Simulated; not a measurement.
# B interstitial in AlBO₃: how the atoms around it move

A B interstitial in AlBO₃, a crystal with space group R3̄c: charge state +1, in a supercell of 81 atoms. The atoms were relaxed with PBEsol.

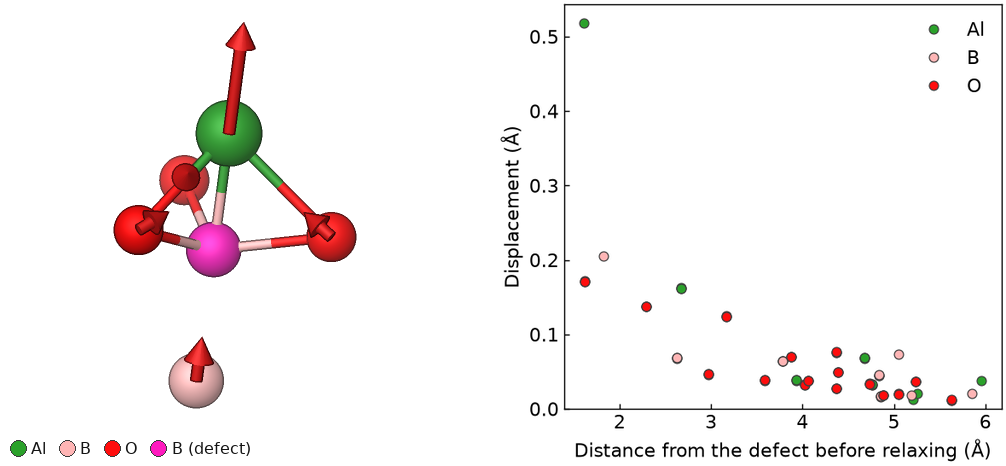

Left: the surroundings of the defect before relaxing, with arrows 3 times as long as the displacements. Right: how far each other atom moves.

The nearest neighbours of the B atom are one Al and three O. Some of them move toward it and others away: Al from 1.61 Å to 2.16 Å; O from 1.62 Å to 1.52 Å. One B from farther out comes as near as that, 1.58 Å away. The largest displacement of another atom is 0.52 Å; beyond 4.5 Å, half the shortest distance between a defect and its periodic image, no atom moves by more than 0.08 Å.

Measured cost: 68 s on 4 threads of Arm Neoverse V1, shared host (relaxation of atoms, PBEsol, Al16B17O48, 81 atoms, charge +1, k-mesh 1×1×1, cutoff 420 eV).
